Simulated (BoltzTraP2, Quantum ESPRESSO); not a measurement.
# InP: band edges, effective masses and transport, part 3 of 5

Wanted: the gap, valleys, effective masses and constant-relaxation-time transport of InP.

Quantum ESPRESSO 7.5; DFT LDA, scalar-relativistic, plane waves, GBRV ultrasoft pseudopotentials.

So far, gap on the ground-state mesh (eV): step 2 (a first look on a coarse mesh) 0.453; step 3 (ground state) 0.457.

The database entry behind the starting cell differs from later determinations by our own check (0.1 to 0.3 % short, probably kX units), so it need not match the best structure at ambient conditions.

### Step 4. Band mesh and path

Transport needs the bands over the whole zone. They are solved at fixed density on 20×20×20 points, with empty bands.

nscf.in reads:

```
&control
  verbosity = 'high'
   calculation = 'nscf'
   prefix = 'x'
   outdir = './tmp'
   pseudo_dir = './pseudo'
/
&system
  nbnd = 17
   ibrav = 0
   nat = 2
   ntyp = 2
   ecutwfc = 40.0
   ecutrho = 240.0
   occupations = 'fixed'
/
&electrons
  diago_full_acc = .true.
  diago_thr_init = 1.0d-9
   conv_thr = 1.0d-12
   mixing_beta = 0.7
   electron_maxstep = 100
/
ATOMIC_SPECIES
 In    114.8180  In.upf
 P      30.9738  P.upf
CELL_PARAMETERS angstrom
     0.000000000    2.930500000    2.930500000
     2.930500000    0.000000000    2.930500000
     2.930500000    2.930500000    0.000000000
ATOMIC_POSITIONS crystal
 In     0.000000000   0.000000000   0.000000000
 P      0.250000000   0.250000000   0.250000000
K_POINTS automatic
 20 20 20 0 0 0
```

Launch:

```
> OMP_NUM_THREADS=1 mpirun -n 4 pw.x -nk 4 -in nscf.in > nscf.out
```

Log:

```text
[banner, memory and clock lines left out]
Program PWSCF v.7.5

     Atomic positions and unit cell read from directory:
     ./tmp/x.save/

     Message from routine setup:
     using ibrav=0 with symmetry is DISCOURAGED, use correct ibrav instead

     G-vector sticks info

     bravais-lattice index     =            0
     lattice parameter (alat)  =       7.8317  a.u.
     unit-cell volume          =     339.6658 (a.u.)^3
     number of atoms/cell      =            2
     number of atomic types    =            2
     number of electrons       =        18.00
     number of Kohn-Sham states=           17
     kinetic-energy cutoff     =      40.0000  Ry
     charge density cutoff     =     240.0000  Ry
     Exchange-correlation=  SLA  PZ   NOGX NOGC
                           (   1   1   0   0   0   0   0)

     celldm(1)=   7.831692  celldm(2)=   0.000000  celldm(3)=   0.000000
     celldm(4)=   0.000000  celldm(5)=   0.000000  celldm(6)=   0.000000

     crystal axes: (cart. coord. in units of alat)
               a(1) = (   0.000000   0.707107   0.707107 )
               a(2) = (   0.707107   0.000000   0.707107 )
               a(3) = (   0.707107   0.707107   0.000000 )

     reciprocal axes: (cart. coord. in units 2 pi/alat)
               b(1) = ( -0.707107  0.707107  0.707107 )
               b(2) = (  0.707107 -0.707107  0.707107 )
               b(3) = (  0.707107  0.707107 -0.707107 )

     PseudoPot. # 1 for In read from file:
     ./pseudo/In.upf
     Pseudo is Ultrasoft + core correction, Zval = 13.0
     Using radial grid of  889 points,  6 beta functions with:
                l(1) =   0
                l(2) =   0
                l(3) =   1
                l(4) =   1
                l(5) =   2
                l(6) =   2
     Q(r) pseudized with  6 coefficients,  rinner =    1.400   1.400   1.400
                                                       1.400   1.400

     PseudoPot. # 2 for P  read from file:
     ./pseudo/P.upf
     Pseudo is Ultrasoft + core correction, Zval =  5.0
     Using radial grid of  903 points,  6 beta functions with:
                l(1) =   0
                l(2) =   0
                l(3) =   1
                l(4) =   1
                l(5) =   2
                l(6) =   2
     Q(r) pseudized with  8 coefficients,  rinner =    1.300   1.300   1.300
                                                       1.300   1.300

     atomic species   valence    mass     pseudopotential
     In               13.00   114.81800     In( 1.00)
     P                 5.00    30.97380     P ( 1.00)

     24 Sym. Ops. (no inversion) found

   Cartesian axes

     site n.     atom                  positions (alat units)
         1        In     tau(   1) = (   0.0000000   0.0000000   0.0000000  )
         2        P      tau(   2) = (   0.3535534   0.3535534   0.3535534  )

   Crystallographic axes

     site n.     atom                  positions (cryst. coord.)
         1        In     tau(   1) = (  0.0000000  0.0000000  0.0000000  )
         2        P      tau(   2) = (  0.2500000  0.2500000  0.2500000  )

     number of k points=   256
                       cart. coord. in units 2pi/alat
        k(    1) = (   0.0000000   0.0000000   0.0000000), wk =   0.0002500
        k(    2) = (   0.0353553   0.0353553  -0.0353553), wk =   0.0020000
        k(    3) = (   0.0707107   0.0707107  -0.0707107), wk =   0.0020000
        k(    4) = (   0.1060660   0.1060660  -0.1060660), wk =   0.0020000
        k(    5) = (   0.1414214   0.1414214  -0.1414214), wk =   0.0020000
        k(    6) = (   0.1767767   0.1767767  -0.1767767), wk =   0.0020000
        [...]

                       cryst. coord.
        k(    1) = (   0.0000000   0.0000000   0.0000000), wk =   0.0002500
        k(    2) = (  -0.0000000  -0.0000000   0.0500000), wk =   0.0020000
        k(    3) = (  -0.0000000  -0.0000000   0.1000000), wk =   0.0020000
        k(    4) = (   0.0000000   0.0000000   0.1500000), wk =   0.0020000
        k(    5) = (  -0.0000000  -0.0000000   0.2000000), wk =   0.0020000
        k(    6) = (   0.0000000   0.0000000   0.2500000), wk =   0.0020000
        [...]

     Dense  grid:    21331 G-vectors     FFT dimensions: (  40,  40,  40)

     Smooth grid:    11575 G-vectors     FFT dimensions: (  32,  32,  32)

     Dynamical RAM for                 wfc:       0.38 MB

     Dynamical RAM for     wfc (w. buffer):       0.38 MB

     Dynamical RAM for           str. fact:       0.65 MB

     Dynamical RAM for           local pot:       0.00 MB

     Dynamical RAM for          nlocal pot:       0.80 MB

     Dynamical RAM for                qrad:       2.49 MB

     Dynamical RAM for          rho,v,vnew:       2.44 MB

     Dynamical RAM for           G-vectors:       1.31 MB

     Dynamical RAM for          h,s,v(r/c):       0.05 MB

     Dynamical RAM for          <psi|beta>:       0.01 MB

     Dynamical RAM for                 psi:       0.75 MB

     Dynamical RAM for                hpsi:       0.75 MB

     Dynamical RAM for                spsi:       0.75 MB

     Dynamical RAM for      wfcinit/wfcrot:       0.76 MB

     Dynamical RAM for           addusdens:      15.46 MB

     The potential is recalculated from file :
     ./tmp/x.save/charge-density

     Starting wfcs are   13 randomized atomic wfcs +    4 random wfcs

     Band Structure Calculation
     Davidson diagonalization with overlap

     Computing kpt #:     1  of    64 on this pool

     Computing kpt #:     2  of    64 on this pool

     Computing kpt #:     3  of    64 on this pool

     Computing kpt #:     4  of    64 on this pool

     Computing kpt #:     5  of    64 on this pool

     Computing kpt #:     6  of    64 on this pool

     Computing kpt #:     7  of    64 on this pool

     Computing kpt #:     8  of    64 on this pool

     Computing kpt #:     9  of    64 on this pool

     Computing kpt #:    10  of    64 on this pool

     Computing kpt #:    11  of    64 on this pool

     Computing kpt #:    12  of    64 on this pool

     Computing kpt #:    13  of    64 on this pool

     Computing kpt #:    14  of    64 on this pool

     Computing kpt #:    15  of    64 on this pool

     Computing kpt #:    16  of    64 on this pool

[...]
Computing kpt #:    57  of    64 on this pool

     Computing kpt #:    58  of    64 on this pool

     Computing kpt #:    59  of    64 on this pool

     Computing kpt #:    60  of    64 on this pool

     Computing kpt #:    61  of    64 on this pool

     Computing kpt #:    62  of    64 on this pool

     Computing kpt #:    63  of    64 on this pool

     Computing kpt #:    64  of    64 on this pool

     ethr =  1.00E-09,  avg # of iterations = 49.8

     End of band structure calculation

          k = 0.0000 0.0000 0.0000 (  1459 PWs)   bands (ev):

    -7.4230  -7.4230  -7.4230  -7.2682  -7.2682  -4.8396   6.7342   6.7342
     6.7342   7.1916  10.6765  10.6765  10.6765  14.9682  16.1618  16.1618
    17.7276

          k = 0.0354 0.0354-0.0354 (  1453 PWs)   bands (ev):

    -7.4261  -7.4217  -7.4217  -7.2682  -7.2682  -4.8102   6.2282   6.7000
     6.7000   7.6053  10.6782  10.7275  10.7275  15.1322  15.9792  15.9792
    17.5697

          k = 0.0707 0.0707-0.0707 (  1441 PWs)   bands (ev):

    -7.4356  -7.4179  -7.4179  -7.2679  -7.2679  -4.7232   5.4966   6.6054
     6.6054   8.0435  10.7361  10.8665  10.8665  15.5477  15.6428  15.6428
    17.2764

          k = 0.1061 0.1061-0.1061 (  1432 PWs)   bands (ev):

    -7.4499  -7.4123  -7.4123  -7.2676  -7.2676  -4.5811   4.7273   6.4697
     6.4697   8.2955  10.9492  11.0566  11.0566  15.3574  15.3574  15.9073
    17.2499

     [... levels at further points cut ...]
          k =-0.7071 0.3536 0.0000 (  1448 PWs)   bands (ev):

    -7.5768  -7.3626  -7.3254  -7.2896  -7.2530  -2.3218   0.9918   3.7238
     3.7472  10.9129  10.9785  12.1207  12.7743  16.6969  17.9041  18.5546
    18.6402

     highest occupied, lowest unoccupied level (ev):     6.7342    7.1916

     XML data file, pseudopotentials, collected wavefunctions
```

Run time: 20 s. Hardware: 4 MPI ranks of Arm Neoverse V2, shared host; peak memory 0.08 GiB.

Numbers from this step:

- gap on the band mesh: 0.4573 eV

### Step 5. Bands along a path

The levels are followed along a path through the zone.

A path through the symmetry points, for the eye.

bands.in, as its differences from nscf.in of step 4:

```diff
@@ -2,3 +2,3 @@
   verbosity = 'high'
-   calculation = 'nscf'
+   calculation = 'bands'
    prefix = 'x'
@@ -33,3 +33,12 @@
  P      0.250000000   0.250000000   0.250000000
-K_POINTS automatic
- 20 20 20 0 0 0
+K_POINTS crystal
+ 50
+   0.000000000  0.000000000  0.000000000 1
+  -0.062500000 -0.062500000  0.000000000 1
+  -0.125000000 -0.125000000  0.000000000 1
+  -0.187500000 -0.187500000  0.000000000 1
+  -0.250000000 -0.250000000  0.000000000 1
+  -0.312500000 -0.312500000  0.000000000 1
+  -0.375000000 -0.375000000  0.000000000 1
+  -0.437500000 -0.437500000  0.000000000 1
+      [... 42 more points cut here ...]
```

Launch:

```
> OMP_NUM_THREADS=1 mpirun -n 4 pw.x -nk 4 -in bands.in > bands.out
```

Log:

```text
[banner, memory and clock lines left out]
Program PWSCF v.7.5

     Atomic positions and unit cell read from directory:
     ./tmp/x.save/

     Message from routine setup:
     using ibrav=0 with symmetry is DISCOURAGED, use correct ibrav instead

     G-vector sticks info

     bravais-lattice index     =            0
     lattice parameter (alat)  =       7.8317  a.u.
     unit-cell volume          =     339.6658 (a.u.)^3
     number of atoms/cell      =            2
     number of atomic types    =            2
     number of electrons       =        18.00
     number of Kohn-Sham states=           17
     kinetic-energy cutoff     =      40.0000  Ry
     charge density cutoff     =     240.0000  Ry
     Exchange-correlation=  SLA  PZ   NOGX NOGC
                           (   1   1   0   0   0   0   0)

     celldm(1)=   7.831692  celldm(2)=   0.000000  celldm(3)=   0.000000
     celldm(4)=   0.000000  celldm(5)=   0.000000  celldm(6)=   0.000000

     crystal axes: (cart. coord. in units of alat)
               a(1) = (   0.000000   0.707107   0.707107 )
               a(2) = (   0.707107   0.000000   0.707107 )
               a(3) = (   0.707107   0.707107   0.000000 )

     reciprocal axes: (cart. coord. in units 2 pi/alat)
               b(1) = ( -0.707107  0.707107  0.707107 )
               b(2) = (  0.707107 -0.707107  0.707107 )
               b(3) = (  0.707107  0.707107 -0.707107 )

     PseudoPot. # 1 for In read from file:
     ./pseudo/In.upf
     Pseudo is Ultrasoft + core correction, Zval = 13.0
     Using radial grid of  889 points,  6 beta functions with:
                l(1) =   0
                l(2) =   0
                l(3) =   1
                l(4) =   1
                l(5) =   2
                l(6) =   2
     Q(r) pseudized with  6 coefficients,  rinner =    1.400   1.400   1.400
                                                       1.400   1.400

     PseudoPot. # 2 for P  read from file:
     ./pseudo/P.upf
     Pseudo is Ultrasoft + core correction, Zval =  5.0
     Using radial grid of  903 points,  6 beta functions with:
                l(1) =   0
                l(2) =   0
                l(3) =   1
                l(4) =   1
                l(5) =   2
                l(6) =   2
     Q(r) pseudized with  8 coefficients,  rinner =    1.300   1.300   1.300
                                                       1.300   1.300

     atomic species   valence    mass     pseudopotential
     In               13.00   114.81800     In( 1.00)
     P                 5.00    30.97380     P ( 1.00)

     24 Sym. Ops. (no inversion) found

   Cartesian axes

     site n.     atom                  positions (alat units)
         1        In     tau(   1) = (   0.0000000   0.0000000   0.0000000  )
         2        P      tau(   2) = (   0.3535534   0.3535534   0.3535534  )

   Crystallographic axes

     site n.     atom                  positions (cryst. coord.)
         1        In     tau(   1) = (  0.0000000  0.0000000  0.0000000  )
         2        P      tau(   2) = (  0.2500000  0.2500000  0.2500000  )

     number of k points=    50
                       cart. coord. in units 2pi/alat
        k(    1) = (   0.0000000   0.0000000   0.0000000), wk =   0.0400000
        k(    2) = (   0.0000000   0.0000000  -0.0883883), wk =   0.0400000
        k(    3) = (   0.0000000   0.0000000  -0.1767767), wk =   0.0400000
        k(    4) = (  -0.0000000   0.0000000  -0.2651650), wk =   0.0400000
        k(    5) = (   0.0000000   0.0000000  -0.3535534), wk =   0.0400000
        k(    6) = (   0.0000000  -0.0000000  -0.4419417), wk =   0.0400000
        [...]

                       cryst. coord.
        k(    1) = (   0.0000000   0.0000000   0.0000000), wk =   0.0400000
        k(    2) = (  -0.0625000  -0.0625000   0.0000000), wk =   0.0400000
        k(    3) = (  -0.1250000  -0.1250000   0.0000000), wk =   0.0400000
        k(    4) = (  -0.1875000  -0.1875000   0.0000000), wk =   0.0400000
        k(    5) = (  -0.2500000  -0.2500000   0.0000000), wk =   0.0400000
        k(    6) = (  -0.3125000  -0.3125000   0.0000000), wk =   0.0400000
        [...]

     Dense  grid:    21331 G-vectors     FFT dimensions: (  40,  40,  40)

     Smooth grid:    11575 G-vectors     FFT dimensions: (  32,  32,  32)

     Dynamical RAM for                 wfc:       0.38 MB

     Dynamical RAM for     wfc (w. buffer):       0.38 MB

     Dynamical RAM for           str. fact:       0.65 MB

     Dynamical RAM for           local pot:       0.00 MB

     Dynamical RAM for          nlocal pot:       0.80 MB

     Dynamical RAM for                qrad:       2.49 MB

     Dynamical RAM for          rho,v,vnew:       2.44 MB

     Dynamical RAM for           G-vectors:       1.31 MB

     Dynamical RAM for          h,s,v(r/c):       0.05 MB

     Dynamical RAM for          <psi|beta>:       0.01 MB

     Dynamical RAM for                 psi:       0.75 MB

     Dynamical RAM for                hpsi:       0.75 MB

     Dynamical RAM for                spsi:       0.75 MB

     Dynamical RAM for      wfcinit/wfcrot:       0.76 MB

     Dynamical RAM for           addusdens:      15.46 MB

     The potential is recalculated from file :
     ./tmp/x.save/charge-density

     Starting wfcs are   13 randomized atomic wfcs +    4 random wfcs

     Band Structure Calculation
     Davidson diagonalization with overlap

     Computing kpt #:     1  of    13 on this pool

     Computing kpt #:     2  of    13 on this pool

     Computing kpt #:     3  of    13 on this pool

     Computing kpt #:     4  of    13 on this pool

     Computing kpt #:     5  of    13 on this pool

     Computing kpt #:     6  of    13 on this pool

     Computing kpt #:     7  of    13 on this pool

     Computing kpt #:     8  of    13 on this pool

     Computing kpt #:     9  of    13 on this pool

     Computing kpt #:    10  of    13 on this pool

     Computing kpt #:    11  of    13 on this pool

     Computing kpt #:    12  of    13 on this pool

     Computing kpt #:    13  of    13 on this pool

     ethr =  1.00E-09,  avg # of iterations = 47.0

     End of band structure calculation

          k = 0.0000 0.0000 0.0000 (  1459 PWs)   bands (ev):

    -7.4230  -7.4230  -7.4230  -7.2682  -7.2682  -4.8396   6.7342   6.7342
     6.7342   7.1916  10.6765  10.6765  10.6765  14.9682  16.1618  16.1618
    17.7276

          k = 0.0000 0.0000-0.0884 (  1447 PWs)   bands (ev):

    -7.4319  -7.4190  -7.4190  -7.2695  -7.2669  -4.7786   6.0082   6.5800
     6.5800   7.9077  10.4745  10.8821  10.8821  15.2827  15.5136  16.1956
    17.8604

          k = 0.0000 0.0000-0.1768 (  1439 PWs)   bands (ev):

    -7.4563  -7.4078  -7.4078  -7.2740  -7.2631  -4.5992   5.1009   6.2015
     6.2015   8.7517  10.0152  11.4160  11.4160  14.4455  16.1868  16.2958
    18.2568

          k =-0.0000 0.0000-0.2652 (  1447 PWs)   bands (ev):

    -7.4902  -7.3911  -7.3911  -7.2823  -7.2573  -4.3106   4.1952   5.7395
     5.7395   9.3946   9.5315  12.1416  12.1416  13.6894  16.4571  17.3337
    18.9094

     [... levels at further points cut ...]
          k = 0.0000 0.0000-0.7071 (  1428 PWs)   bands (ev):

    -7.6105  -7.3209  -7.3167  -7.3167  -7.2319  -2.4053   0.8460   4.3638
     4.3638   8.3352   8.8500  15.6827  16.1250  16.1250  17.4056  18.4019
    18.4019

     XML data file, pseudopotentials, collected wavefunctions
```

Wall time 4.6 s (4 MPI ranks); peak memory 0.08 GiB; 18 s of CPU time.

Electronic bands along the path, in eV, zero at the Fermi or highest occupied level of the dense run; v1 is the highest filled band, c1 the lowest empty one:

```
    point     v3     v2     v1    c1    c2    c3    c4
        Γ   0.00   0.00   0.00  0.46  3.94  3.94  3.94
        X  -5.89  -2.37  -2.37  1.60  2.12  8.95  9.39
        U  -5.75  -3.38  -1.98  2.20  4.25  7.35  7.38
jump to K  -5.75  -3.38  -1.98  2.20  4.25  7.35  7.38
        Γ   0.00   0.00   0.00  0.46  3.94  3.94  3.94
        L  -5.85  -1.00  -1.00  1.29  4.70  4.70  6.88
        W  -5.74  -3.01  -2.99  4.18  4.24  5.39  6.04
        X  -5.89  -2.37  -2.37  1.60  2.12  8.95  9.39
```

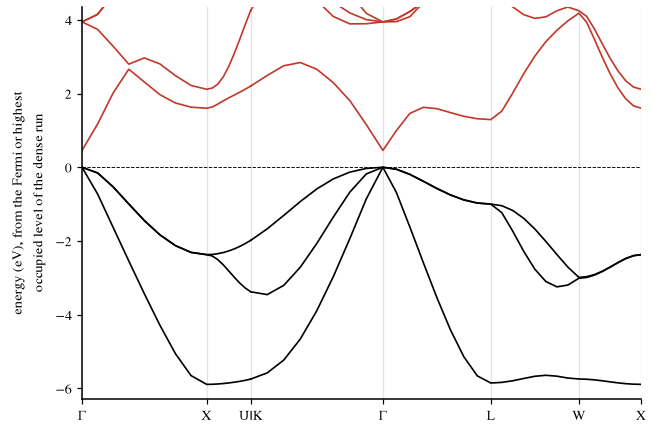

Electronic bands along the path; lines of filled and empty bands in two colours.

The path shows a direct gap of 0.46 eV (valence top at Γ, conduction bottom at Γ).

(Continued in part 4 of 5.)

[Launcher and loader lines and one remark on files are left out of these logs.]

[Logs are printed without paths, hosts, clocks, repeated set-up lines and the standing remarks that a program may print on its own settings, such as how far it seeks lower states.]

[Hosts, paths, dates, database ids (printed as entryN), source tags and the programs' standing remarks are cut or masked in the printed files.]
